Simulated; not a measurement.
# PF (triplet): correlated methods under varied settings at distance F1–P2 = 2.556 Å

What do other methods and options give for PF (triplet) at this geometry, and how long do they take?

Program: an electronic-structure code, Gaussian basis. Level of theory: the settings change from run to run. These are calculated values, not measurements.

21 further runs of the same task are left out: 3 for a known fault of the program, 14 that didn't finish, 4 set aside as unsound or not needed. Runs told in other sessions of the task aren't counted.

## Step 1: The system

The geometry derives from a PBE0/def2-TZVP stationary point (not a proven minimum). One bond is set to the value named and the two fragments are kept rigid.

2 atoms, charge 0, spin multiplicity 3.

Atoms are counted from 1 here; the program's logs count them from 0.

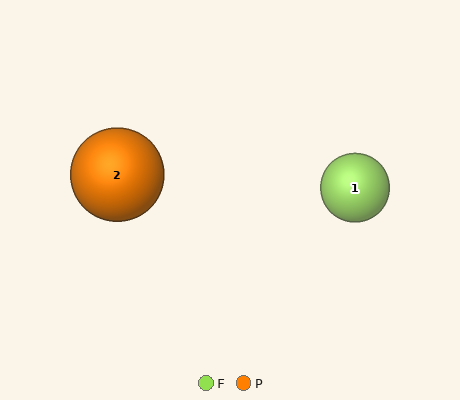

The structure; fluorine green, phosphorus orange; atoms are numbered from 1 in the order of the file.

## Step 2: FCI states/STO-3G

File in.yaml:

```yaml
crystal:
  periodic: [false, false, false]
  atoms:
    - {symbol: F, position_ang: [0.000000, 0.000000, 0.000000]}
    - {symbol: P, position_ang: [0.000000, 0.000000, 2.556000]}
basis:
  gaussian: {orbitals: STO-3G}
magnetization: {spin_polarized: false, initial_magnetization: 2}
correlation: {active_space: {window: {electrons: 24, orbitals: 14}, states: [{multiplicity: 3, weights: [1, 1]}], fixed_orbitals: true}}
accuracy: high
```

On the command line:

```sh
dft run in.yaml --threads 1 --pin off --events-out ev --progress --plain --max-ram 2393MiB
```

The log of the run:

```text
Functional definition: HF
  name "HF"
  cite "Fock, Z. Phys. 61, 126 (1930) doi:10.1007/BF01340294"
  parent pbe
  exchange = exact_x
  correlation = 0
211 factors; integrals over basis functions are off by at most 2.2e-8 eV
mean field evaluation 1: about -11823.4933 eV, gradient 1.3e1 eV
mean field evaluation 2: about -11823.5064 eV, gradient 1.3e1 eV
mean field evaluation 4: about -11794.7273 eV, gradient 7.8e1 eV
mean field evaluation 8: about -11828.5036 eV, gradient 6.0e-4 eV
mean field evaluation 16: about -11815.4030 eV, gradient 1.1e1 eV
mean field evaluation 32: about -11822.5198 eV, gradient 1.8e-4 eV
mean field evaluation 64: about -11829.8981 eV, gradient 3.5e-7 eV
mean field evaluation 96: about -11829.7377 eV, gradient 9.9e-9 eV
mean field evaluation 128: about -11829.7570 eV, gradient 7.4e-1 eV
mean field evaluation 160: about -11829.5017 eV, gradient 2.4e-8 eV
mean field evaluation 192: about -11829.8703 eV, gradient 2.2e-5 eV
mean field evaluation 224: about -11829.8970 eV, gradient 2.2e-1 eV
mean field evaluation 256: about -11829.2350 eV, gradient 9.7e-2 eV
mean field evaluation 288: about -11829.7073 eV, gradient 4.0e-4 eV
mean field evaluation 320: about -11829.8981 eV, gradient 1.2e-8 eV
mean field evaluation 352: about -11829.7070 eV, gradient 1.5e-5 eV
mean field -11829.89805067 eV, -434.7407347694 hartree, gradient 1.4e-8 eV, S^2 2.000000; 29 other end points of the search recorded, 0 dependent functions left out
reference -11829.89805067 eV, -434.7407347694 hartree; 13, 11 occupied and 1, 3 virtual orbitals, 211 factors
state -11833.25137079 eV, -434.8639670108 hartree
state -11832.81164581 eV, -434.8478074156 hartree
Total energy: -11833.03150830 eV, -434.8558872132 hartree
```

It took 0.96 s on 1 thread of Arm Neoverse V2, shared host.

## Step 3: CCSDT(Q) on ROHF/def2-SVP

File in.yaml:

```yaml
crystal:
  periodic: [false, false, false]
  atoms:
    - {symbol: F, position_ang: [0.000000, 0.000000, 0.000000]}
    - {symbol: P, position_ang: [0.000000, 0.000000, 2.556000]}
basis:
  gaussian: {orbitals: def2-SVP}
magnetization: {spin_polarized: false, initial_magnetization: 2}
correlation: {method: ccsdt_q, electrons: outside_noble_gas}
accuracy: high
```

Launched as before.

The log of the run, cut to the lines that bear on the results:

```text
Functional definition: HF
  name "HF"
  cite "Fock, Z. Phys. 61, 126 (1930) doi:10.1007/BF01340294"
  parent pbe
[...]
485 factors; integrals over basis functions are off by at most 3.7e-9 eV
[...]
mean field -11967.92643350 eV, -439.8131842792 hartree, gradient 1.2e-8 eV, S^2 2.000000; 23 other end points of the search recorded, 0 dependent functions left out
[...]
determinant -11967.92643350 eV, -439.8131842792 hartree, with singles and doubles -11976.35022093 eV, -440.1227527574 hartree
determinant -11967.20562900 eV, -439.7866952023 hartree, with singles and doubles -11973.98820207 eV, -440.0359501655 hartree
determinant -11967.11190340 eV, -439.7832508502 hartree, with singles and doubles -11973.89687229 eV, -440.0325938580 hartree
determinant -11967.03959080 eV, -439.7805934113 hartree, with singles and doubles -11974.46046402 eV, -440.0533054718 hartree
[...]
determinant -11966.65927079 eV, -439.7666169084 hartree, with singles and doubles -11976.37876456 eV, -440.1238017166 hartree
determinant -11966.65927079 eV, -439.7666169084 hartree, with singles and doubles -11976.41294070 eV, -440.1250576664 hartree
determinant -11967.92643350 eV, -439.8131842792 hartree, with singles and doubles -11976.41546463 eV, -440.1251504193 hartree
unrestricted determinant -11969.83238794 eV, -439.8832268131 hartree, S^2 2.8831
6 core orbitals not correlated: weight in the atoms' cores, before any rotation towards them, 1.000 or more for the frozen orbitals, at most 0.000 for the correlated occupied ones
reference -11967.92643350 eV, -439.8131842792 hartree; 7, 5 occupied and 19, 21 virtual orbitals, 485 factors
second order -7.67974814 eV of doubles, -0.08061773 eV of singles
cycle   1  -7.69543945 eV  change    6.7e-2 eV  update   2.0e-1
[...]
cycle  53  -8.88478698 eV  change  -2.6e-10 eV  update  6.3e-10
perturbative correction -0.04452237 eV, -0.0016361668 hartree
Total energy: -11976.85574285 eV, -440.1413303452 hartree
```

It took 20 s on 1 thread of Arm Neoverse V2, shared host; peak memory 0.26 GiB.

From the report: correlation -8.9293 eV; T1 0.078; largest double amplitude 0.34.

## Step 4: MP2 on UHF/def2-mTZVP

File in.yaml:

```yaml
crystal:
  periodic: [false, false, false]
  atoms:
    - {symbol: F, position_ang: [0.000000, 0.000000, 0.000000]}
    - {symbol: P, position_ang: [0.000000, 0.000000, 2.556000]}
basis:
  gaussian: {orbitals: def2-mTZVP, point_charges: [{charge: -0.50, position_ang: [2.760, -0.390, -0.720]}]}
magnetization: {spin_polarized: true, initial_magnetization: 2}
correlation: {method: mp2, electrons: outside_noble_gas}
```

The command is unchanged.

The log of the run, cut to the lines that bear on the results:

```text
Functional definition: HF
  name "HF"
  cite "Fock, Z. Phys. 61, 126 (1930) doi:10.1007/BF01340294"
  parent pbe
[...]
319 factors; integrals over basis functions are off by at most 3.9e-4 eV
[...]
mean field -11976.25176252 eV, -440.1191344777 hartree, gradient 1.2e-6 eV, S^2 2.901104; 17 other end points of the search recorded, 0 dependent functions left out
6 core orbitals not correlated: weight in the atoms' cores, before any rotation towards them, 1.000 or more for the frozen orbitals, at most 0.000 for the correlated occupied ones
reference -11976.25176252 eV, -440.1191344777 hartree; 7, 5 occupied and 28, 30 virtual orbitals, 319 factors
second order -5.84171918 eV of doubles, -0.00000000 eV of singles
Total energy: -11982.09348171 eV, -440.3338136980 hartree
```

Run time: 1.5 s. Hardware: 1 thread of Arm Neoverse V2, shared host.

From the report: ⟨S²⟩ of the determinant 2.901 (pure triplet: 2.00). The determinant of MP2 (⟨S²⟩ 2.90) is far from a pure spin state, so its energy mixes those of several spin states; that is harmless only where they are near-degenerate.

## Step 5: CASCI(8,5)/6-31G*

File in.yaml:

```yaml
crystal:
  periodic: [false, false, false]
  atoms:
    - {symbol: F, position_ang: [0.000000, 0.000000, 0.000000]}
    - {symbol: P, position_ang: [0.000000, 0.000000, 2.556000]}
basis:
  gaussian: {orbitals: "6-31G*", fitting: {mean_field: def2-universal-jkfit}}
magnetization: {spin_polarized: false, initial_magnetization: 2}
correlation: {active_space: {window: {electrons: 8, orbitals: 5}, fixed_orbitals: true, states: [{multiplicity: 3, weights: [1, 1]}]}}
```

The command is unchanged.

The log of the run, cut to the lines that bear on the results:

```text
Functional definition: HF
  name "HF"
  cite "Fock, Z. Phys. 61, 126 (1930) doi:10.1007/BF01340294"
  parent pbe
[...]
205 factors; integrals over basis functions are off by at most 4.4e-2 eV
[...]
mean field -11972.48504858 eV, -439.9807102934 hartree, gradient 7.5e-7 eV, S^2 2.000000; 19 other end points of the search recorded, 0 dependent functions left out
reference -11972.48504858 eV, -439.9807102934 hartree; 13, 11 occupied and 21, 23 virtual orbitals, 205 factors
state -11972.48520068 eV, -439.9807158830 hartree
state -11967.48734114 eV, -439.7970479328 hartree
Total energy: -11969.98627091 eV, -439.8888819079 hartree
```

Wall time 0.99 s (1 thread of Arm Neoverse V2, shared host).

From the report: 8 determinants; active occupations (of the averaged states) 2.00, 2.00, 1.50, 1.50, 1.00.

## Step 6: BCCD(T) on UHF/6-31G

File in.yaml:

```yaml
crystal:
  periodic: [false, false, false]
  atoms:
    - {symbol: F, position_ang: [0.000000, 0.000000, 0.000000]}
    - {symbol: P, position_ang: [0.000000, 0.000000, 2.556000]}
basis:
  gaussian: {orbitals: 6-31G}
magnetization: {spin_polarized: true, initial_magnetization: 2}
correlation: {method: bccd_t, electrons: valence}
scf: {lower_state_search: full}
```

Launched as before.

The log of the run, cut to the lines that bear on the results:

```text
Functional definition: HF
  name "HF"
  cite "Fock, Z. Phys. 61, 126 (1930) doi:10.1007/BF01340294"
  parent pbe
[...]
220 factors; integrals over basis functions are off by at most 1.8e-4 eV
[...]
mean field -11974.38293023 eV, -440.0504561578 hartree, gradient 2.9e-6 eV, S^2 2.889171; 31 other end points of the search recorded, 0 dependent functions left out
determinant -11974.38293023 eV, -440.0504561578 hartree, with singles and doubles -11977.59033520 eV, -440.1683261162 hartree
determinant -11973.92906155 eV, -440.0337767915 hartree, with singles and doubles -11976.73266392 eV, -440.1368072779 hartree
determinant -11973.27114282 eV, -440.0095987240 hartree, with singles and doubles -11977.17693390 eV, -440.1531338986 hartree
determinant -11972.70073984 eV, -439.9886368010 hartree, with singles and doubles -11976.53343478 eV, -440.1294857424 hartree
[...]
determinant -11970.90210809 eV, -439.9225383035 hartree, with singles and doubles -11973.92178181 eV, -440.0335092658 hartree
determinant -11974.38293023 eV, -440.0504561578 hartree, with singles and doubles -11977.71655336 eV, -440.1729645482 hartree
determinant -11973.27114282 eV, -440.0095987240 hartree, with singles and doubles -11977.56155179 eV, -440.1672683456 hartree
6 core orbitals not correlated: weight in the atoms' cores, before any rotation towards them, 1.000 or more for the frozen orbitals, at most 0.000 for the correlated occupied ones
reference -11974.38293023 eV, -440.0504561578 hartree; 7, 5 occupied and 9, 11 virtual orbitals, 220 factors
second order -2.68112861 eV of doubles, -0.00000000 eV of singles
cycle   1  -3.38869134 eV  change   -5.5e-2 eV  update   9.3e-2
[...]
cycle  20  -3.27683559 eV  change    4.2e-6 eV  update   3.4e-6
perturbative correction -0.12944954 eV, -0.0047571829 hartree
Total energy: -11977.78921536 eV, -440.1756348274 hartree
```

Run time: 2.1 s. Hardware: 1 thread of Arm Neoverse V2, shared host.

From the report: ⟨S²⟩ of the determinant 2.889 (pure triplet: 2.00); correlation -3.4063 eV; largest double amplitude 0.18. The determinant of BCCD(T) (⟨S²⟩ 2.89) is far from a pure spin state, so its energy mixes those of several spin states; that is harmless only where they are near-degenerate.

## Step 7: CCSD(T) on ROHF/cc-pVTZ-DK

File in.yaml:

```yaml
crystal:
  periodic: [false, false, false]
  atoms:
    - {symbol: F, position_ang: [0.000000, 0.000000, 0.000000]}
    - {symbol: P, position_ang: [0.000000, 0.000000, 2.556000]}
basis:
  gaussian: {orbitals: cc-pVTZ-DK}
magnetization: {spin_polarized: false, initial_magnetization: 2}
correlation: {method: ccsd_t, electrons: outside_noble_gas}
```

The command is unchanged.

The log of the run, cut to the lines that bear on the results:

```text
Functional definition: HF
  name "HF"
  cite "Fock, Z. Phys. 61, 126 (1930) doi:10.1007/BF01340294"
  parent pbe
[...]
381 factors; integrals over basis functions are off by at most 1.3e-3 eV
[...]
mean field -11999.20339050 eV, -440.9625912488 hartree, gradient 1.4e-6 eV, S^2 2.000000; 22 other end points of the search recorded, 0 dependent functions left out
[...]
determinant -11999.20339050 eV, -440.9625912488 hartree, with singles and doubles -12009.86892680 eV, -441.3545424783 hartree
determinant -11998.33138325 eV, -440.9305455733 hartree, with singles and doubles -12007.71135749 eV, -441.2752532688 hartree
determinant -11998.22801872 eV, -440.9267469970 hartree, with singles and doubles -12007.52685573 eV, -441.2684729539 hartree
determinant -11998.15457554 eV, -440.9240480098 hartree, with singles and doubles -12008.16486812 eV, -441.2919194768 hartree
[...]
determinant -11997.73497296 eV, -440.9086278994 hartree, with singles and doubles -12009.87472686 eV, -441.3547556266 hartree
determinant -11997.73497296 eV, -440.9086278994 hartree, with singles and doubles -12009.88601063 eV, -441.3551702974 hartree
determinant -11999.20339050 eV, -440.9625912488 hartree, with singles and doubles -12009.88594530 eV, -441.3551678968 hartree
unrestricted determinant -12000.90552832 eV, -441.0251436597 hartree, S^2 2.8830
6 core orbitals not correlated: weight in the atoms' cores, before any rotation towards them, 1.000 or more for the frozen orbitals, at most 0.000 for the correlated occupied ones
reference -11999.20339050 eV, -440.9625912488 hartree; 7, 5 occupied and 51, 53 virtual orbitals, 381 factors
second order -10.11602935 eV of doubles, -0.08782892 eV of singles
cycle   1  -10.68254918 eV  change    5.6e-6 eV  update   3.9e-6
perturbative correction -0.61304822 eV, -0.0225291066 hartree
Total energy: -12010.49898791 eV, -441.3776967970 hartree
Relativity: scalar
```

It took 26 s on 1 thread of Arm Neoverse V2, shared host.

From the report: correlation -11.2956 eV; T1 0.069; largest double amplitude 0.20.

## Step 8: NEVPT2(14,9)/def2-SVP

File in.yaml:

```yaml
crystal:
  periodic: [false, false, false]
  atoms:
    - {symbol: F, position_ang: [0.000000, 0.000000, 0.000000]}
    - {symbol: P, position_ang: [0.000000, 0.000000, 2.556000]}
basis:
  gaussian: {orbitals: def2-SVP}
magnetization: {spin_polarized: false, initial_magnetization: 2}
correlation: {method: sc_nevpt2, electrons: all, active_space: {window: {electrons: 14, orbitals: 9}}}
output: {forces: true}
```

The command is unchanged.

The log of the run, cut to the lines that bear on the results:

```text
Functional definition: HF
  name "HF"
  cite "Fock, Z. Phys. 61, 126 (1930) doi:10.1007/BF01340294"
  parent pbe
[...]
289 factors; integrals over basis functions are off by at most 8.8e-4 eV
[...]
mean field -11967.92640370 eV, -439.8131831841 hartree, gradient 1.9e-6 eV, S^2 2.000000; 20 other end points of the search recorded, 0 dependent functions left out
reference -11967.92640370 eV, -439.8131831841 hartree; 13, 11 occupied and 19, 21 virtual orbitals, 289 factors
state -11970.10990989 eV, -439.8934255565 hartree
state -11970.10990989 eV, -439.8934255565 hartree; corrected -11975.67077172 eV, -440.0977834593 hartree
WARN: 1 active orbitals are nearly empty or full. The corrections depend on them more than the energy does, and are more stable in an active space without them
[...]
Total energy: -11975.67077172 eV, -440.0977834593 hartree
Atom 0 at     0.000000     0.000000     0.000000 Å, force    -0.000000     0.000000     2.419246 eV/Å
Atom 1 at     0.000000     0.000000     2.556000 Å, force     0.000000    -0.000000    -2.419246 eV/Å
Dipole moment:     0.000000    -0.000000     0.558129 e Å
```

Wall time 6.5 s (1 thread of Arm Neoverse V2, shared host).

From the report: 296 determinants; active occupations 2.00, 2.00, 2.00, 2.00, 2.00, 1.59, 1.00, 1.00, 0.41. The report marks this result as in doubt.

## Step 9: CCSDT on ROHF/6-31G

File in.yaml:

```yaml
crystal:
  periodic: [false, false, false]
  atoms:
    - {symbol: F, position_ang: [0.000000, 0.000000, 0.000000]}
    - {symbol: P, position_ang: [0.000000, 0.000000, 2.556000]}
basis:
  gaussian: {orbitals: 6-31G}
magnetization: {spin_polarized: false, initial_magnetization: 2}
correlation: {method: ccsdt, electrons: outside_noble_gas}
output: {forces: true}
```

The command is unchanged.

The log of the run, cut to the lines that bear on the results:

```text
Functional definition: HF
  name "HF"
  cite "Fock, Z. Phys. 61, 126 (1930) doi:10.1007/BF01340294"
  parent pbe
[...]
378 factors; integrals over basis functions are off by at most 2.6e-8 eV
[...]
mean field -11972.30702069 eV, -439.9741678893 hartree, gradient 3.4e-6 eV, S^2 2.000000; 23 other end points of the search recorded, 0 dependent functions left out
[...]
determinant -11972.30702069 eV, -439.9741678893 hartree, with singles and doubles -11977.53694855 eV, -440.1663641930 hartree
determinant -11971.90129593 eV, -439.9592577794 hartree, with singles and doubles -11975.06458782 eV, -440.0755066121 hartree
determinant -11971.80632291 eV, -439.9557675850 hartree, with singles and doubles -11975.06305804 eV, -440.0754503938 hartree
determinant -11971.66702667 eV, -439.9506485427 hartree, with singles and doubles -11975.55743984 eV, -440.0936185898 hartree
[...]
determinant -11971.13870684 eV, -439.9312331471 hartree, with singles and doubles -11977.62270474 eV, -440.1695156750 hartree
unrestricted determinant -11974.38297997 eV, -440.0504579857 hartree, S^2 2.8892
6 core orbitals not correlated: weight in the atoms' cores, before any rotation towards them, 1.000 or more for the frozen orbitals, at most 0.000 for the correlated occupied ones
reference -11972.30702069 eV, -439.9741678893 hartree; 7, 5 occupied and 9, 11 virtual orbitals, 378 factors
second order -4.87088334 eV of doubles, -0.01944098 eV of singles
cycle   1  -4.56244727 eV  change    1.9e-1 eV  update   1.7e-1
[...]
cycle  35  -5.52615589 eV  change   -6.4e-7 eV  update   3.2e-7
WARN: these amplitudes may be one of several solutions (largest doubles amplitude 0.34, level shift 0.88 eV)
[...]
Total energy: -11977.83317659 eV, -440.1772503726 hartree
Atom 0 at     0.000000     0.000000     0.000000 Å, force     0.000000     0.000000     2.092626 eV/Å
Atom 1 at     0.000000     0.000000     2.556000 Å, force    -0.000000    -0.000000    -2.092626 eV/Å
Dipole moment:    -0.000000    -0.000000     0.523064 e Å
```

It took 8.5 s on 1 thread of Arm Neoverse V2, shared host.

From the report: correlation -5.5262 eV; T1 0.074; largest double amplitude 0.34. The report flags that the cluster equations may have other roots.

## Step 10: NEVPT4(SD)(2,8)/cc-pVDZ

File in.yaml:

```yaml
crystal:
  periodic: [false, false, false]
  atoms:
    - {symbol: F, position_ang: [0.000000, 0.000000, 0.000000]}
    - {symbol: P, position_ang: [0.000000, 0.000000, 2.556000]}
basis:
  gaussian: {orbitals: cc-pVDZ}
magnetization: {spin_polarized: false, initial_magnetization: 2}
correlation: {method: fic_nevpt4_sd, electrons: valence, active_space: {window: {electrons: 2, orbitals: 8}}}
```

Same command.

The log of the run, cut to the lines that bear on the results:

```text
Functional definition: HF
  name "HF"
  cite "Fock, Z. Phys. 61, 126 (1930) doi:10.1007/BF01340294"
  parent pbe
[...]
324 factors; integrals over basis functions are off by at most 1.1e-3 eV
[...]
mean field -11973.39701905 eV, -440.0142245901 hartree, gradient 1.0e-6 eV, S^2 2.000000; 19 other end points of the search recorded, 0 dependent functions left out
reference -11973.39701905 eV, -440.0142245901 hartree; 13, 11 occupied and 19, 21 virtual orbitals, 324 factors
state -11973.59657932 eV, -440.0215582948 hartree
state -11973.59657932 eV, -440.0215582948 hartree; corrected -11982.07720080 eV, -440.3332153857 hartree
state -11972.77315840 eV, -439.9912981342 hartree
state -11972.77315840 eV, -439.9912981342 hartree; corrected -11979.64972906 eV, -440.2440074446 hartree
state -11973.59657932 eV, -440.0215582948 hartree; corrected -11982.07720080 eV, -440.3332153857 hartree
Total energy: -11982.07720080 eV, -440.3332153857 hartree
```

Run time: 17 s. Hardware: 1 thread of Arm Neoverse V2, shared host.

From the report: 20 determinants; active occupations 0.99, 0.99, 0.00, 0.00, 0.00, 0.00, 0.00, 0.00.

## Step 11: All runs side by side

Where basis and cores are those of an earlier FCI/6-31G run (-11977.8617 eV), and the records show the same count of frozen orbitals and kind of state, the miss against it is given; a blank cell means that this couldn't be shown. † marks a result that the program doubts.

| level | correlated | functions | energy (eV) | from FCI (meV) | time |
| --- | --- | --- | --- | --- | --- |
| FCI states/STO-3G (several states) | all | 14 | -11833.0315 |  | 0.96 s |
| CCSDT(Q) on ROHF/def2-SVP | outside noble gas | 32 | -11976.8557 |  | 20 s |
| MP2 on UHF/def2-mTZVP (beside a point charge) | outside noble gas | 41 | -11982.0935 |  | 1.5 s |
| CASCI(8,5)/6-31G* (mean of several states) |  | 34 | -11969.9863 |  | 0.99 s |
| BCCD(T) on UHF/6-31G | valence | 22 | -11977.7892 | 72.5 | 2.1 s |
| CCSD(T) on ROHF/cc-pVTZ-DK | outside noble gas | 64 | -12010.4990 |  | 26 s |
| NEVPT2(14,9)/def2-SVP † | all | 32 | -11975.6708 |  | 6.5 s |
| CCSDT on ROHF/6-31G † | outside noble gas | 22 | -11977.8332 | 28.5 | 8.5 s |
| NEVPT4(SD)(2,8)/cc-pVDZ | valence | 32 | -11982.0772 |  | 17 s |

## Step 12: Summary of results

| quantity | value |
| --- | --- |
| runs | 9 |
| quickest | FCI states/STO-3G (several states), 0.96 s |
| slowest | CCSD(T) on ROHF/cc-pVTZ-DK, 26 s |

In words: Total energies in different bases, with other cores or another treatment of relativity can't be set against each other. CCSD(T) on ROHF/cc-pVTZ-DK took 27 times as long as FCI states/STO-3G (several states); the jobs differ in more than the method. Among the correlated runs with a miss given, it spans +29 to +72 meV.
